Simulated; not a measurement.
Geometry relaxation, with input and output: Ti$_{2}$InC (part 1 of 2)

- system: Ti$_{2}$InC (P6₃/mmc, 8 atoms in the cell)
- method: DFT, PBE, plane waves, PAW, no spin polarisation

The structure derives from a Materials Project entry. Figures and captions count atoms from 1; the log counts them from 0 in places.

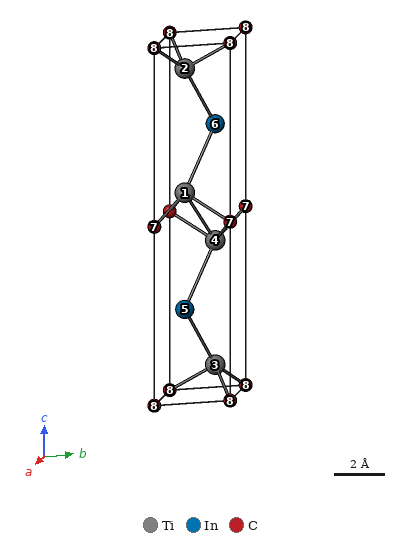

*The structure as given in the input (ball-and-stick view of the cell of the calculation, seen slightly off an axis; atoms are numbered from 1 in the order of the input).*

Input
```yaml
crystal:
  lattice:
    - [3.2399604816, 0.0, 0.0]
    - [-1.6199802408, 2.8058880843, 0.0]
    - [0.0, 0.0, 14.7337136862]
  atoms:
    - { symbol: Ti, position: [0.6666666667, 0.3333333333, 0.5762894125] }
    - { symbol: Ti, position: [0.6666666667, 0.3333333333, 0.9237105875] }
    - { symbol: Ti, position: [0.3333333333, 0.6666666667, 0.0762894125] }
    - { symbol: Ti, position: [0.3333333333, 0.6666666667, 0.4237105875] }
    - { symbol: In, position: [0.6666666667, 0.3333333333, 0.25] }
    - { symbol: In, position: [0.3333333333, 0.6666666667, 0.75] }
    - { symbol: C, position: [0.0, 0.0, 0.5] }
    - { symbol: C, position: [0.0, 0.0, 0.0] }
basis:
  ecutwfc: 420
kpoints:
  mp_grid: { grid: [6, 6, 1] }
hamiltonian:
  xc: pbe
scf:
  occupations: { method: fermi_dirac, width: 0.15 }
output:
  forces: true
  stress: true
  eigenvalues: true
  write_density: true
  write_potential: true
  elf: true
  volumetric_format: npy
relax:
  adjacent_minimum: "off"
  f_tol: 0.01
  max_steps: 30
  cell: { stress_tol: 0.1, fix: [volume] }
```

Launch command:
```bash
dft run input.yaml --threads 1 --pin off --max-ram 2560MiB --backend cpu --events-out ev --progress --plain --runs-dir out
```

What the program printed
```
band count auto-derived: 51 (N_el = 82.0; filled up to band 41; 50 by the electrons, moments and atoms)
Engine: dft, x86_64-unknown-linux-gnu
Pseudopotentials: kind: paw
Pseudopotential: Ti, paw, valence charge 12, recommended cutoff 420 eV (normal), Ti.paw
Pseudopotential: In, paw, valence charge 13, recommended cutoff 420 eV (normal), In.paw
Pseudopotential: C, paw, valence charge 4, recommended cutoff 420 eV (normal), C.paw
Functional definition: PBE
  parameter kappa = 0.804
  parameter beta = 0.06672455060314922
  exchange = pbe_x(kappa = kappa, mu = beta*pi^2/3)
  correlation = pbe_c(beta = beta)
Crystal: 8 atoms, lattice volume = 133.944 Å³
Basis set: ecut = 420 eV, 2677 PW (Γ), exchange–correlation on 48×48×200 points (8 copies of the dense FFT grid, shifted against one another)
Bands: 51, of which v1, the nominal top of the filled ones, is band 41 counted from 1 (40 counted from 0)
Symmetry: 24 space group operations
Space group: P63/mmc (ITA 194), of the structure as read, at distance tolerance 5.1e-5 Å
k-points: 7 of 36
Non-local potential: Ti, projectors of the file, l = 0: 3, l = 1: 2, l = 2: 3, l = 3: 1
Non-local potential: In, projectors of the file, l = 0: 2, l = 1: 2, l = 2: 2, l = 3: 2
Non-local potential: C, projectors of the file, l = 0: 2, l = 1: 2, l = 2: 1
PAW form: soft (Blöchl's): semilocal exchange-correlation on the pseudo side does not see the compensation charge
PAW one-centre angular grid: Ti, 590 points (default); XC on 64 Gauss nodes
PAW one-centre angular grid: In, 590 points (default); XC on 64 Gauss nodes
PAW one-centre angular grid: C, 110 points (default); XC on 64 Gauss nodes
Initial density: superposition of atomic densities (neutral atoms: chi_scale 0, normalization atom), corrected by the library's trained network
Initial wavefunctions: pseudopotential atomic-orbital guess
Functional: x = pbe(κ = 0.804, μ = 0.2195149727645171), c = pbe(β = 0.06672455060314922)
SCF iter   1: F=—  HF=-21701.454665 eV  |F-HF|=—  |Δ(HF+E_count)|=         —  Δρ=2.21e-3  dr2=1.57e-2  ethr=1.77e-3  ⟨swp⟩=5.7  Hψ=1363  notcnv=0
preconditioner: auto → Kerker (q_TF=auto, 2.514 Å⁻¹)  [metal: Δε(μ)=0.042 eV  Ē_g=9.425 eV  σ=0.150 eV  W_gap=0.07  n_scr=40 (ndim 8)  ℏωp=22.7 eV  f_vac=0.000  D(μ)=3.65/eV (n_scr^D=10)]
SCF iter   2: F=—  HF=-21701.453117 eV  |F-HF|=—  |Δ(HF+E_count)|=   1.55e-3  Δρ=1.18e-3  dr2=6.99e-3  ethr=1.92e-5  ⟨swp⟩=1.3  Hψ=416  notcnv=0
SCF iter   3: F=—  HF=-21701.452518 eV  |F-HF|=—  |Δ(HF+E_count)|=   5.99e-4  Δρ=3.26e-4  dr2=7.04e-4  ethr=8.52e-6  ⟨swp⟩=2.0  Hψ=410  notcnv=0
SCF iter   4: F=—  HF=-21701.452410 eV  |F-HF|=—  |Δ(HF+E_count)|=   1.08e-4  Δρ=1.24e-4  dr2=3.34e-5  ethr=8.58e-7  ⟨swp⟩=2.0  Hψ=439  notcnv=0
SCF iter   5: F=—  HF=-21701.452360 eV  |F-HF|=—  |Δ(HF+E_count)|=   4.97e-5  Δρ=4.01e-5  dr2=3.05e-6  ethr=4.07e-8  ⟨swp⟩=2.0  Hψ=478  notcnv=0
SCF iter   6: F=—  HF=-21701.452360 eV  |F-HF|=—  |Δ(HF+E_count)|=   1.53e-7  Δρ=9.75e-6  dr2=1.28e-7  ethr=3.72e-9  ⟨swp⟩=2.0  Hψ=436  notcnv=0
SCF iter   7: F=-21701.452360 eV  HF=-21701.452360 eV  |F-HF|=2.67e-9  |Δ(HF+E_count)|=   1.07e-8  Δρ=2.49e-6  dr2=8.71e-9  ethr=1.22e-10  ⟨swp⟩=9.4  Hψ=2074  notcnv=0
SCF 1 converged in 7 iterations: F = -21701.452360 eV  dr2 = 8.71e-9
  greatest PAW one-centre occupation: 0.999 electrons in one spin orbital (limit 2), on the Ti atom at site 3 (counted from 0), in its partial waves of l = 0
relax step   1: F+E_penalty+E_count = -21701.45235971 eV  Δ(F+E_penalty+E_count) = +0.000e0 eV  max|allowed force component| = 3.343e-1 eV/Å  Δτ_max = 0.0000 Å  P = -10.380 GPa  Ω = 133.944 Å³  fix = [volume]  reactions: volume -10.380 GPa  (7 SCF iters, dr2 threshold 1.00e-7 eV, accepted)
Initial density: handed on by an earlier stage of this run
Initial wavefunctions: those handed on with the density
iter 1 solved again at ethr=8.38e-5 eV; its pass at ethr=3.10e-3 eV (dr2=6.87e-2 eV) is discarded
SCF iter   1: F=—  HF=-21701.474687 eV  |F-HF|=—  |Δ(HF+E_count)|=         —  Δρ=3.56e-3  dr2=6.50e-2  ethr=8.38e-5  ⟨swp⟩=1.9  Hψ=1297  notcnv=0
preconditioner: auto → Kerker (q_TF=auto, 2.514 Å⁻¹)  [metal: Δε(μ)=0.085 eV  Ē_g=9.367 eV  σ=0.150 eV  W_gap=0.14  n_scr=40 (ndim 8)  ℏωp=22.7 eV  f_vac=0.000  D(μ)=3.77/eV (n_scr^D=16)]
SCF iter   2: F=—  HF=-21701.467992 eV  |F-HF|=—  |Δ(HF+E_count)|=   6.70e-3  Δρ=1.79e-3  dr2=2.54e-2  ethr=7.92e-5  ⟨swp⟩=1.6  Hψ=364  notcnv=0
SCF iter   3: F=—  HF=-21701.464227 eV  |F-HF|=—  |Δ(HF+E_count)|=   3.76e-3  Δρ=4.92e-4  dr2=1.74e-3  ethr=3.10e-5  ⟨swp⟩=2.0  Hψ=414  notcnv=0
SCF iter   4: F=—  HF=-21701.463914 eV  |F-HF|=—  |Δ(HF+E_count)|=   3.13e-4  Δρ=2.06e-4  dr2=1.41e-4  ethr=2.12e-6  ⟨swp⟩=2.0  Hψ=446  notcnv=0
SCF iter   5: F=—  HF=-21701.463796 eV  |F-HF|=—  |Δ(HF+E_count)|=   1.18e-4  Δρ=5.84e-5  dr2=4.41e-6  ethr=1.72e-7  ⟨swp⟩=2.0  Hψ=473  notcnv=0
SCF iter   6: F=-21701.463796 eV  HF=-21701.463796 eV  |F-HF|=7.40e-8  |Δ(HF+E_count)|=   1.28e-8  Δρ=1.18e-5  dr2=2.49e-7  ethr=9.76e-10  ⟨swp⟩=11.9  Hψ=2610  notcnv=0
SCF 2 converged in 6 iterations: F = -21701.463796 eV  dr2 = 2.49e-7
relax step   2: F+E_penalty+E_count = -21701.46379592 eV  Δ(F+E_penalty+E_count) = -1.144e-2 eV  max|allowed force component| = 1.113e-1 eV/Å  Δτ_max = 0.0248 Å  P = -9.289 GPa  Ω = 133.944 Å³  energy of the carried Pulay correction = +4.261e-16 eV  fix = [volume]  reactions: volume -9.289 GPa  (6 SCF iters, dr2 threshold 8.00e-7 eV, accepted)
Basis set: ecut = 420 eV, 2629 PW (Γ), exchange–correlation on 48×48×200 points (8 copies of the dense FFT grid, shifted against one another)
iter 1 solved again at ethr=7.15e-6 eV; its pass at ethr=3.10e-3 eV (dr2=5.86e-3 eV) is discarded
SCF iter   1: F=—  HF=-21701.466631 eV  |F-HF|=—  |Δ(HF+E_count)|=         —  Δρ=8.69e-4  dr2=5.77e-3  ethr=7.15e-6  ⟨swp⟩=2.0  Hψ=1582  notcnv=0
preconditioner: auto → Kerker (q_TF=auto, 2.514 Å⁻¹)  [metal: Δε(μ)=0.041 eV  Ē_g=9.434 eV  σ=0.150 eV  W_gap=0.07  n_scr=40 (ndim 8)  ℏωp=22.7 eV  f_vac=0.000  D(μ)=3.66/eV (n_scr^D=10)]
SCF iter   2: F=—  HF=-21701.466142 eV  |F-HF|=—  |Δ(HF+E_count)|=   4.89e-4  Δρ=4.52e-4  dr2=2.20e-3  ethr=7.03e-6  ⟨swp⟩=1.3  Hψ=360  notcnv=0
SCF iter   3: F=—  HF=-21701.465812 eV  |F-HF|=—  |Δ(HF+E_count)|=   3.29e-4  Δρ=1.42e-4  dr2=1.96e-4  ethr=2.68e-6  ⟨swp⟩=2.0  Hψ=384  notcnv=0
SCF iter   4: F=—  HF=-21701.465663 eV  |F-HF|=—  |Δ(HF+E_count)|=   1.49e-4  Δρ=5.63e-5  dr2=6.78e-6  ethr=2.39e-7  ⟨swp⟩=2.0  Hψ=458  notcnv=0
iter 5 did not close the SCF: its close was put off for the readings that it lacked (scf_convergence_deferred on its scf_iter line)
SCF iter   5: F=-21701.465662 eV  HF=-21701.465662 eV  |F-HF|=2.43e-7  |Δ(HF+E_count)|=   1.33e-6  Δρ=2.23e-5  dr2=5.65e-7  ethr=8.27e-9  ⟨swp⟩=2.0  Hψ=474  notcnv=0
SCF iter   6: F=-21701.465662 eV  HF=-21701.465662 eV  |F-HF|=3.02e-8  |Δ(HF+E_count)|=   8.57e-8  Δρ=6.26e-6  dr2=5.67e-8  ethr=6.90e-10  ⟨swp⟩=7.1  Hψ=2332  notcnv=0
SCF 3 converged in 6 iterations: F = -21701.465662 eV  dr2 = 5.67e-8
relax step   3: F+E_penalty+E_count = -21701.46566201 eV  Δ(F+E_penalty+E_count) = -1.866e-3 eV  max|allowed force component| = 3.439e-3 eV/Å  Δτ_max = 0.0043 Å  P = -9.467 GPa  Ω = 133.944 Å³  energy of the carried Pulay correction = -6.658e-17 eV  fix = [volume]  reactions: volume -9.467 GPa  (6 SCF iters, dr2 threshold 8.00e-7 eV, accepted)
iter 1 solved again at ethr=8.82e-8 eV; its pass at ethr=3.10e-3 eV (dr2=7.24e-5 eV) is discarded
SCF iter   1: F=—  HF=-21701.466057 eV  |F-HF|=—  |Δ(HF+E_count)|=         —  Δρ=1.78e-4  dr2=7.34e-5  ethr=8.82e-8  ⟨swp⟩=2.6  Hψ=1613  notcnv=0
preconditioner: auto → Kerker (q_TF=auto, 2.514 Å⁻¹)  [metal: Δε(μ)=0.044 eV  Ē_g=9.413 eV  σ=0.150 eV  W_gap=0.07  n_scr=40 (ndim 8)  ℏωp=22.7 eV  f_vac=0.000  D(μ)=3.69/eV (n_scr^D=10)]
SCF iter   2: F=—  HF=-21701.465961 eV  |F-HF|=—  |Δ(HF+E_count)|=   9.55e-5  Δρ=7.90e-5  dr2=2.07e-5  ethr=8.82e-8  ⟨swp⟩=2.0  Hψ=421  notcnv=0
SCF iter   3: F=—  HF=-21701.465958 eV  |F-HF|=—  |Δ(HF+E_count)|=   3.14e-6  Δρ=2.68e-5  dr2=4.65e-6  ethr=2.53e-8  ⟨swp⟩=1.6  Hψ=374  notcnv=0
SCF iter   4: F=—  HF=-21701.465957 eV  |F-HF|=—  |Δ(HF+E_count)|=   7.84e-7  Δρ=8.84e-6  dr2=2.84e-7  ethr=5.67e-9  ⟨swp⟩=2.0  Hψ=440  notcnv=0
iter 5 did not close the SCF: its close was put off for the readings that it lacked (scf_convergence_deferred on its scf_iter line)
SCF iter   5: F=-21701.465957 eV  HF=-21701.465957 eV  |F-HF|=6.42e-9  |Δ(HF+E_count)|=   5.44e-8  Δρ=3.10e-6  dr2=1.32e-8  ethr=3.46e-10  ⟨swp⟩=2.0  Hψ=464  notcnv=0
SCF iter   6: F=-21701.465957 eV  HF=-21701.465957 eV  |F-HF|=2.36e-10  |Δ(HF+E_count)|=  9.13e-10  Δρ=5.79e-7  dr2=4.81e-10  ethr=1.61e-11  ⟨swp⟩=5.3  Hψ=1940  notcnv=0
SCF 4 converged in 6 iterations: F = -21701.465957 eV  dr2 = 4.81e-10
relax step   4: F+E_penalty+E_count = -21701.46595722 eV  Δ(F+E_penalty+E_count) = -2.952e-4 eV  max|allowed force component| = 1.935e-3 eV/Å  Δτ_max = 0.0007 Å  P = -9.505 GPa  Ω = 133.944 Å³  energy of the carried Pulay correction = -3.995e-17 eV  fix = [volume]  reactions: volume -9.505 GPa  (6 SCF iters, dr2 threshold 2.00e-7 eV, accepted)
Initial wavefunctions: pseudopotential atomic-orbital guess (no wavefunctions were taken with the density)
iter 1 solved again at ethr=2.05e-8 eV; its pass at ethr=3.10e-3 eV (dr2=1.68e-5 eV) is discarded
SCF iter   1: F=—  HF=-21701.466055 eV  |F-HF|=—  |Δ(HF+E_count)|=         —  Δρ=3.30e-5  dr2=3.68e-8  ethr=2.05e-8  ⟨swp⟩=4.0  Hψ=2240  notcnv=0
preconditioner: auto → Kerker (q_TF=auto, 2.514 Å⁻¹)  [metal: Δε(μ)=0.044 eV  Ē_g=9.416 eV  σ=0.150 eV  W_gap=0.07  n_scr=40 (ndim 8)  ℏωp=22.7 eV  f_vac=0.000  D(μ)=3.69/eV (n_scr^D=10)]
SCF iter   2: F=—  HF=-21701.465970 eV  |F-HF|=—  |Δ(HF+E_count)|=   8.56e-5  Δρ=1.68e-5  dr2=9.62e-9  ethr=4.49e-11  ⟨swp⟩=2.4  Hψ=662  notcnv=0
iter 3 did not close the SCF: its close was put off for the readings that it lacked (scf_convergence_deferred on its scf_iter line)
SCF iter   3: F=-21701.465971 eV  HF=-21701.465971 eV  |F-HF|=2.18e-10  |Δ(HF+E_count)|=   1.22e-6  Δρ=4.86e-7  dr2=1.31e-10  ethr=1.17e-11  ⟨swp⟩=2.0  Hψ=460  notcnv=0
iter 4 did not close the SCF: its close was put off for the readings that it lacked (scf_convergence_deferred on its scf_iter line)
SCF iter   4: F=-21701.465971 eV  HF=-21701.465971 eV  |F-HF|=1.46e-11  |Δ(HF+E_count)|=  2.55e-10  Δρ=2.12e-7  dr2=3.40e-11  ethr=1.00e-12  ⟨swp⟩=1.0  Hψ=357  notcnv=0
iter 5 did not close the SCF: its close was put off for the readings that it lacked (scf_convergence_deferred on its scf_iter line)
SCF iter   5: F=-21701.465971 eV  HF=-21701.465971 eV  |F-HF|=1.09e-11  |Δ(HF+E_count)|=  2.55e-11  Δρ=2.96e-8  dr2=2.49e-12  ethr=1.00e-12  ⟨swp⟩=1.0  Hψ=357  notcnv=0
iter 6 did not close the SCF: its close was put off for the readings that it lacked (scf_convergence_deferred on its scf_iter line)
SCF iter   6: F=-21701.465971 eV  HF=-21701.465971 eV  |F-HF|=7.28e-12  |Δ(HF+E_count)|=  3.64e-12  Δρ=2.02e-8  dr2=4.78e-13  ethr=1.00e-12  ⟨swp⟩=1.0  Hψ=357  notcnv=0
SCF iter   7: F=-21701.465971 eV  HF=-21701.465971 eV  |F-HF|=3.64e-12  |Δ(HF+E_count)|=  3.64e-12  Δρ=9.28e-9  dr2=7.81e-14  ethr=1.00e-12  ⟨swp⟩=3.6  Hψ=1162  notcnv=0
SCF 5 converged in 7 iterations: F = -21701.465971 eV  dr2 = 7.81e-14
relax step   5: F+E_penalty+E_count = -21701.46597116 eV  Δ(F+E_penalty+E_count) = -1.394e-5 eV  max|allowed force component| = 1.946e-3 eV/Å  Δτ_max = 0.0000 Å  P = -9.505 GPa  Ω = 133.944 Å³  fix = [volume]  reactions: volume -9.505 GPa  stress off target by 1.09e-2 GPa on what of the cell is left free  SCF on the basis re-selected at this cell (its energy is not comparable with the rows above)  (7 SCF iters)
```

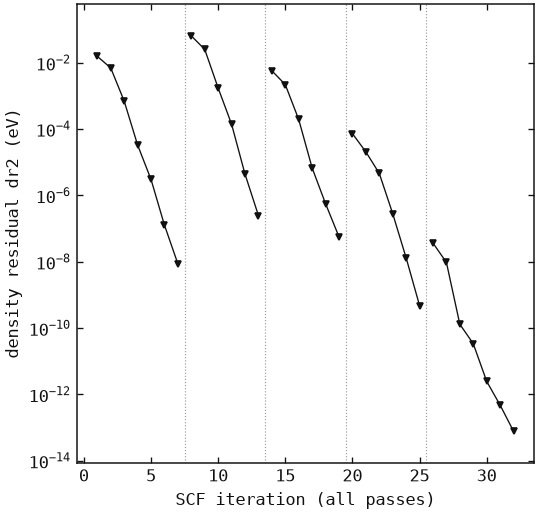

*Convergence of the self-consistent field: density residual dr2 against the SCF iteration. The dotted lines part the SCF passes of the relaxation: geometry steps, rejected trials and re-solves on a re-selected basis.*

The 5 passes take 6 to 7 iterations each, 32 in all.

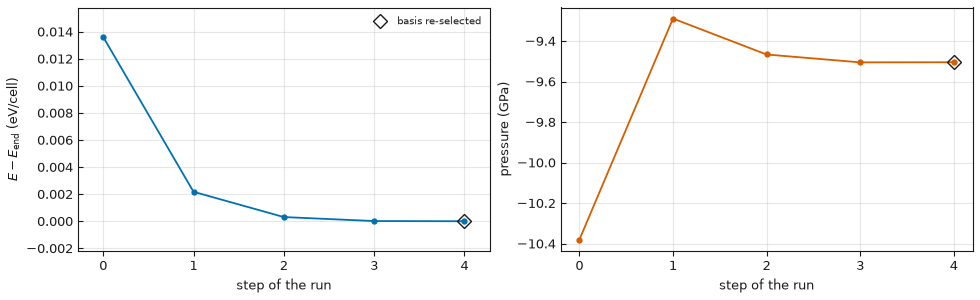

*Progress of the relaxation, step by step (the first geometry is step 0 here and step 1 in the log).*

The PBE fixed-volume relaxation behind this (8 atoms in its input) took 23 s of wall time on one thread of Intel Xeon at 2.7 GHz, with a peak memory of 0.46 GiB. The host was shared with other jobs. The program was a development build.
